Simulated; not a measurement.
# AgP2 (P2_1/c): the host for defect calculations, part 4 of 4

Before any defect goes in: AgP2 (P2_1/c) at rest, and how it screens a charge.

Plane-wave PAW DFT, PBEsol; relaxation of the host's cell and atoms; PAW set soft_1 (the session's first sound run).

So far. Step 3 (Dielectric tensors of the host): The principal values of the electronic dielectric tensor are 14.68, 15.66 and 16.76. The principal values of the static dielectric tensor are 15.10, 16.14 and 17.80.

### Step 7. Defect free supercell relaxed from displaced atoms

This step: plane-wave PAW DFT, PBEsol; relaxation of the defect-free supercell from random displacements, a test of the host's stability; PAW set soft_1.

pristine.rattled/input.yaml reads:

```yaml
crystal:
  lattice:
    - [6.1430547817, 5.0205422291, -0.0109560041]
    - [-6.1430547817, 5.0205422291, 0.0109560041]
    - [-3.0975426379, 0.0, 7.1125505358]
  atoms:
    - { symbol: Ag, position: [0.4524991332, 0.5935153437, 0.0998920784] }
    - { symbol: Ag, position: [0.9524991332, 0.0935153437, 0.0998920784] }
    - { symbol: Ag, position: [0.3435153437, 0.2024991332, 0.4001079216] }
    - { symbol: Ag, position: [0.8435153437, 0.7024991332, 0.4001079216] }
    - { symbol: Ag, position: [0.0475008668, 0.9064846563, 0.9001079216] }
    - { symbol: Ag, position: [0.5475008668, 0.4064846563, 0.9001079216] }
    - { symbol: Ag, position: [0.1564846563, 0.2975008668, 0.5998920784] }
    - { symbol: Ag, position: [0.6564846563, 0.7975008668, 0.5998920784] }
    - { symbol: P, position: [0.4967745283, 0.9053277747, 0.9181104035] }
    - { symbol: P, position: [0.9967745283, 0.4053277747, 0.9181104035] }
    - { symbol: P, position: [0.1553277747, 0.7467745283, 0.5818895965] }
    - { symbol: P, position: [0.6553277747, 0.2467745283, 0.5818895965] }
    - { symbol: P, position: [0.0032254717, 0.5946722253, 0.0818895965] }
    - { symbol: P, position: [0.5032254717, 0.0946722253, 0.0818895965] }
    - { symbol: P, position: [0.3446722253, 0.7532254717, 0.4181104035] }
    - { symbol: P, position: [0.8446722253, 0.2532254717, 0.4181104035] }
    - { symbol: P, position: [0.2479621415, 0.5195532828, 0.3026203875] }
    - { symbol: P, position: [0.7479621415, 0.0195532828, 0.3026203875] }
    - { symbol: P, position: [0.2695532828, 0.9979621415, 0.1973796125] }
    - { symbol: P, position: [0.7695532828, 0.4979621415, 0.1973796125] }
    - { symbol: P, position: [0.2520378585, 0.9804467172, 0.6973796125] }
    - { symbol: P, position: [0.7520378585, 0.4804467172, 0.6973796125] }
    - { symbol: P, position: [0.2304467172, 0.5020378585, 0.8026203875] }
    - { symbol: P, position: [0.7304467172, 0.0020378585, 0.8026203875] }
basis:
  ecutwfc: 420
  xc_grid: 2
hamiltonian:
  xc: pbesol
  pseudopotentials: { kind: paw, paw: { folder: soft_1 }, xc_functional: pbe }
kpoints:
  mp_grid: { grid: [1, 1, 1], shift: [0.25, 0.25, 0.25] }
scf:
  occupations: { method: fermi_dirac, width: 0.01 }
  max_iter: 80
output:
  forces: true
relax:
  f_tol: 0.01
  max_steps: 120
  random_displacement: { amplitude: 0.08, seed: 9898 }
checkpoint:
  write: "../pristine.rattled.run"
  compress: false
  write_wavefunctions: false
  write_every: 100000
```

Command:

```console
dft run input.yaml --threads 4 --pin off --max-ram 15073MiB --backend cpu --events-out ev --progress --plain --runs-dir out
```

Numbers of over 12 decimals in the logs are rounded to 6 here.

Output:

```text
[...]
Crystal: 24 atoms, lattice volume = 438.382 Å³
Basis set: ecut = 420 eV, 8585 PW (Γ), exchange–correlation on 108×108×108 points (8 copies of the dense FFT grid, shifted against one another)
Bands: 140, of which v1, the nominal top of the filled ones, is band 116 counted from 1 (115 counted from 0)
Symmetry: 1 space group operations
k-points: 1
[...]
SCF iter   1: F=—  HF=-72022.338072 eV  |F-HF|=—  |Δ(HF+E_count)|=         —  Δρ=5.02e-2  dr2=1.05e1  ethr=3.10e-3  ⟨swp⟩=8.0  Hψ=629  notcnv=0  defer=7
[...]
SCF iter   9: F=-72019.659543 eV  HF=-72019.659543 eV  |F-HF|=1.18e-7  |Δ(HF+E_count)|=   1.34e-6  Δρ=7.77e-6  dr2=3.46e-7  ethr=1.08e-9  ⟨swp⟩=5.0  Hψ=451  notcnv=0
SCF 1 converged in 9 iterations: F = -72019.659543 eV  dr2 = 3.46e-7
[...]
relax step   1: F+E_penalty+E_count = -72019.65954266 eV  Δ(F+E_penalty+E_count) = +0.000e0 eV  max|allowed force component| = 1.675e0 eV/Å  Δτ_max = 0.0000 Å  (9 SCF iters, dr2 threshold 2.50e-6 eV, accepted)
[...]
relax step   2: F+E_penalty+E_count = -72020.38826992 eV  Δ(F+E_penalty+E_count) = -7.287e-1 eV  max|allowed force component| = 6.846e-1 eV/Å  Δτ_max = 0.1035 Å  (5 SCF iters, dr2 threshold 1.00e-4 eV, accepted)
relax step   3: F+E_penalty+E_count = -72020.49149107 eV  Δ(F+E_penalty+E_count) = -1.032e-1 eV  max|allowed force component| = 4.494e-1 eV/Å  Δτ_max = 0.2000 Å  (6 SCF iters, dr2 threshold 2.93e-5 eV, accepted)
relax step   4: F+E_penalty+E_count = -72020.56735142 eV  Δ(F+E_penalty+E_count) = -7.586e-2 eV  max|allowed force component| = 7.881e-2 eV/Å  Δτ_max = 0.0908 Å  (6 SCF iters, dr2 threshold 3.37e-5 eV, accepted)
relax step   5: F+E_penalty+E_count = -72020.57116790 eV  Δ(F+E_penalty+E_count) = -3.816e-3 eV  max|allowed force component| = 4.306e-2 eV/Å  Δτ_max = 0.0151 Å  (6 SCF iters, dr2 threshold 3.88e-7 eV, accepted)
relax step   6: F+E_penalty+E_count = -72020.57215308 eV  Δ(F+E_penalty+E_count) = -9.852e-4 eV  max|allowed force component| = 1.723e-2 eV/Å  Δτ_max = 0.0136 Å  (6 SCF iters, dr2 threshold 1.16e-7 eV, accepted)
relax step   7: F+E_penalty+E_count = -72020.57225601 eV  Δ(F+E_penalty+E_count) = -1.029e-4 eV  max|allowed force component| = 1.106e-2 eV/Å  Δτ_max = 0.0060 Å  (6 SCF iters, accepted)
relax step   8: F+E_penalty+E_count = -72020.57211186 eV  Δ(F+E_penalty+E_count) = +1.442e-4 eV  max|allowed force component| = 1.648e-2 eV/Å  Δτ_max = 0.0044 Å  (5 SCF iters, rejected (line search))
SCF iter   1: F=—  HF=-72020.571927 eV  |F-HF|=—  |Δ(HF+E_count)|=         —  Δρ=1.71e-4  dr2=9.46e-5  ethr=4.43e-7  ⟨swp⟩=3.0  Hψ=280  notcnv=0  defer=20
[...]
SCF iter   5: F=-72020.572307 eV  HF=-72020.572307 eV  |F-HF|=1.64e-8  |Δ(HF+E_count)|=   2.95e-8  Δρ=2.53e-6  dr2=3.82e-8  ethr=4.31e-11  ⟨swp⟩=5.0  Hψ=515  notcnv=0
SCF 9 converged in 5 iterations: F = -72020.572307 eV  dr2 = 3.82e-8
relax step   9: F+E_penalty+E_count = -72020.57230683 eV  Δ(F+E_penalty+E_count) = -5.082e-5 eV  max|allowed force component| = 1.091e-3 eV/Å  Δτ_max = 0.0021 Å  (5 SCF iters, accepted)
SCF converged after 5 iterations
Free energy (F): -72020.572307 eV
[...]
Internal energy: -72020.572307 eV  (E = F + TS)
E sigma→0 (E₀):  -72020.572307 eV
Fermi energy:    10.812789 eV
[...]
--- Forces (eV/Å), atoms counted from 1 ---
  atom   1  Ag     0.00013087    -0.00020375    -0.00051471
  atom   2  Ag    -0.00066232    -0.00034974     0.00023267
  atom   3  Ag    -0.00037337    -0.00004097     0.00004035
  atom   4  Ag     0.00031182     0.00011851    -0.00107836
  atom   5  Ag     0.00011227     0.00084172     0.00109060
  atom   6  Ag     0.00043324    -0.00046383    -0.00075150
  atom   7  Ag    -0.00021387     0.00068049    -0.00002906
  atom   8  Ag     0.00027081    -0.00046585     0.00074265
  atom   9  P      0.00018437    -0.00075573    -0.00035867
  atom  10  P     -0.00098219     0.00020352    -0.00050961
  atom  11  P     -0.00080407     0.00030363    -0.00010538
  atom  12  P      0.00039548    -0.00044591    -0.00002130
  atom  13  P      0.00075278    -0.00017666     0.00012630
  atom  14  P      0.00022339     0.00071884     0.00054922
  atom  15  P      0.00047090     0.00039409     0.00007832
  atom  16  P     -0.00005330    -0.00046185     0.00008811
  atom  17  P      0.00018031    -0.00023052     0.00008876
  atom  18  P     -0.00069255     0.00029857    -0.00045595
  atom  19  P     -0.00012931    -0.00065340     0.00007276
  atom  20  P     -0.00068736    -0.00001745    -0.00040372
  atom  21  P      0.00049162    -0.00037426     0.00023881
  atom  22  P     -0.00001452     0.00061550     0.00032556
  atom  23  P      0.00021487    -0.00057827     0.00033402
  atom  24  P      0.00044050     0.00104368     0.00022154
  max |Σ_I F_I| component: 1.42e-6 eV/Å
--- Relaxed structure (9 steps of the walk, 8 accepted, 0 SCFs on fresh bases) ---
  F+E_penalty+E_count = -72020.57230683 eV   max|allowed force component| = 1.091e-3 eV/Å
  atoms:
    - { symbol: Ag, position: [0.471117, 0.600258, 0.106228] }
    - { symbol: Ag, position: [0.971049, 0.100170, 0.106068] }
    - { symbol: Ag, position: [0.335770, 0.192122, 0.400313] }
    - { symbol: Ag, position: [0.835749, 0.692094, 0.400352] }
    - { symbol: Ag, position: [0.030575, 0.900170, 0.895704] }
    - { symbol: Ag, position: [0.530799, 0.400275, 0.895974] }
    - { symbol: Ag, position: [0.166004, 0.308285, 0.601684] }
    - { symbol: Ag, position: [0.665997, 0.808333, 0.601646] }
    - { symbol: P, position: [0.492613, 0.907681, 0.917314] }
    - { symbol: P, position: [0.992679, 0.407649, 0.917319] }
    - { symbol: P, position: [0.151358, 0.752219, 0.578426] }
    - { symbol: P, position: [0.651355, 0.252266, 0.578406] }
    - { symbol: P, position: [0.009136, 0.592762, 0.084667] }
    - { symbol: P, position: [0.509112, 0.092776, 0.084673] }
    - { symbol: P, position: [0.350402, 0.748207, 0.423553] }
    - { symbol: P, position: [0.850418, 0.248166, 0.423574] }
    - { symbol: P, position: [0.255083, 0.516525, 0.302119] }
    - { symbol: P, position: [0.755086, 0.016504, 0.302090] }
    - { symbol: P, position: [0.278302, 0.993654, 0.199258] }
    - { symbol: P, position: [0.778346, 0.493630, 0.199280] }
    - { symbol: P, position: [0.246660, 0.983914, 0.699861] }
    - { symbol: P, position: [0.746702, 0.483906, 0.699899] }
    - { symbol: P, position: [0.223493, 0.506786, 0.802723] }
    - { symbol: P, position: [0.723397, 0.006792, 0.802702] }
```

Run time: 20 s. Hardware: 4 threads of Arm Neoverse V1, shared host; peak memory 0.64 GiB; 72 s of CPU time.

The steps of the relaxation:

```csv
step,energy less that of the first step (eV),largest force component (eV/Å)
1,0.0000,1.6749
2,-0.7287,0.6846
3,-0.8319,0.4494
4,-0.9078,0.0788
5,-0.9116,0.0431
6,-0.9126,0.0172
7,-0.9127,0.0111
8,-0.9126,0.0165
9,-0.9128,0.0011
```

Relaxation step 8 was tried and not accepted.

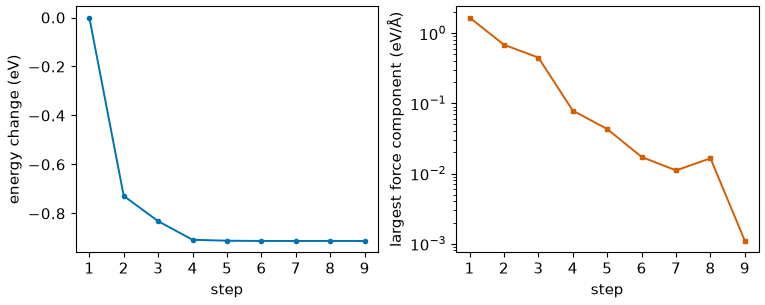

Energy and largest force along the relaxation.

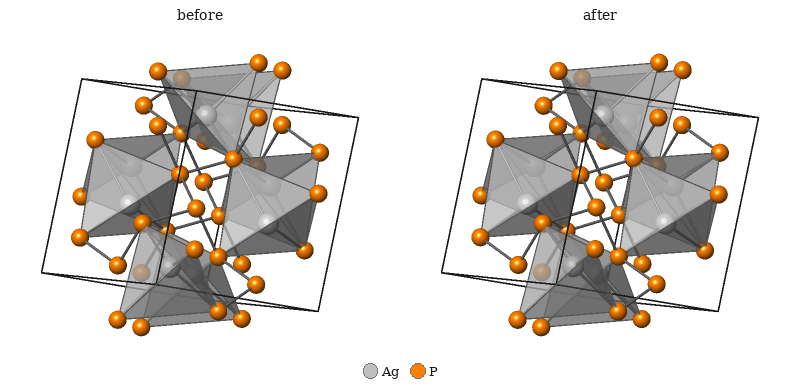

The structure before and after the relaxation, drawn at the same scale.

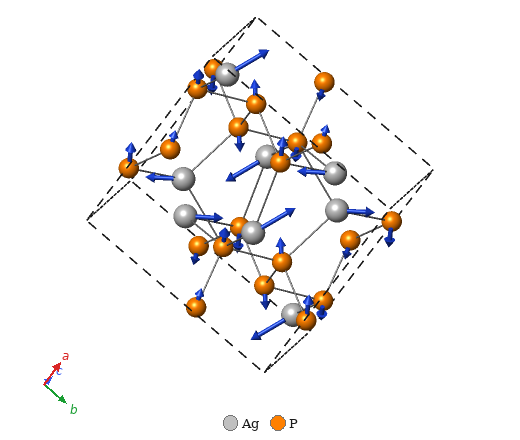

Displacements in the relaxation from the typed sites, exaggerated, the mean shift taken out; the longest in the cell stands for 0.14 Å. Some periodic images of atoms are drawn too.

The atoms that moved most (Å, from the sites as typed, ahead of the random displacement, the mean shift of all atoms taken out):

```csv
atom,dx,dy,dz,length
Ag5,-0.053,-0.122,-0.038,0.138
Ag1,0.052,0.122,0.038,0.138
Ag2,0.053,0.121,0.037,0.137
Ag6,-0.053,-0.121,-0.036,0.136
Ag4,0.014,-0.097,-0.005,0.098
Ag8,-0.015,0.097,0.005,0.098
Ag3,0.014,-0.096,-0.006,0.098
Ag7,-0.014,0.096,0.006,0.098
```

The relaxed structure:

```xyz
24
Lattice="6.1431 5.0205 -0.0110 -6.1431 5.0205 0.0110 -3.0975 0.0000 7.1126" Properties=species:S:1:pos:R:3 pbc="T T T"
Ag   -1.1224    5.3789    0.7570
Ag    5.0213    5.3781    0.7449
Ag   -0.3575    2.6503    2.8457
Ag   -0.3576    7.6706    2.8459
Ag   -8.1164    4.6728    6.3803
Ag   -1.9735    4.6745    6.3712
Ag   -2.7378    2.3812    4.2811
Ag   -2.7380    7.4019    4.2808
P    -5.3912    7.0302    6.5290
P     0.7524    7.0304    6.5181
P    -5.4828    4.5364    4.1207
P     0.6600    4.5367    4.1096
P    -3.8475    3.0219    0.6086
P     2.2953    3.0218    0.5977
P    -3.7557    5.5156    3.0169
P     2.3876    5.5155    3.0061
P    -2.5419    3.8739    2.1517
P     3.6014    3.8738    2.1405
P    -5.0117    6.3859    1.4251
P     1.1317    6.3860    1.4143
P    -6.6968    6.1781    4.9859
P    -0.5536    6.1783    4.9752
P    -4.2268    3.6664    5.7125
P     1.9157    3.6659    5.7014
```

The relaxation ends 38 meV an atom lower than the displaced start, with a largest force component of 0.0011 eV/Å.

### Step 8. What came out

```yaml
primitive_cell_vectors_lengths: 6.143, 5.021, 7.758 Å
electronic_dielectric_constant: (14.68, 16.76, 15.66) along x, y and z
static_dielectric_constant: (15.10, 17.80, 16.14) along x, y and z
gap_on_the_k_mesh_of_the_response_run_pbesol: 0.61 eV
supercell_relaxed_in_its_symmetry_less_the_displaced_and_relaxed_one: 0.000 eV
energy_an_atom_at_one_point_at_less_that_on_the_dense_mesh: -0.016 eV
```

Step 7: The energy fell by 0.913 eV from the randomly displaced start; against the sites as typed, Ag5 ends farthest off, by 0.14 Å, once the mean shift is taken out. The displaced cell ends within 0.01 eV of the symmetric one relaxed in its symmetry; both have left the space group of the host as typed, so the structure that they share lies below it at these k-points. The k-mesh can miss the band edges, so this gap is an upper bound at this level. All at zero temperature.

[Logs are printed without paths, hosts, clocks, repeated set-up lines and the standing remarks that a program may print on its own settings, such as how far it seeks lower states.]

[Hosts, paths, dates, database ids (printed as entryN), source tags and the programs' standing remarks are cut or masked in the printed files.]

[Runs of the host that timed out are not shown.]

[For some hosts the program warned that the k-mesh of the response run may be too coarse for force constants and the static dielectric constant; such warnings are not always shown.]

[The program warned that the k-mesh of a response run behind this text may be too coarse: force constants, and the static dielectric constant and all else formed from them, are not shown converged.]
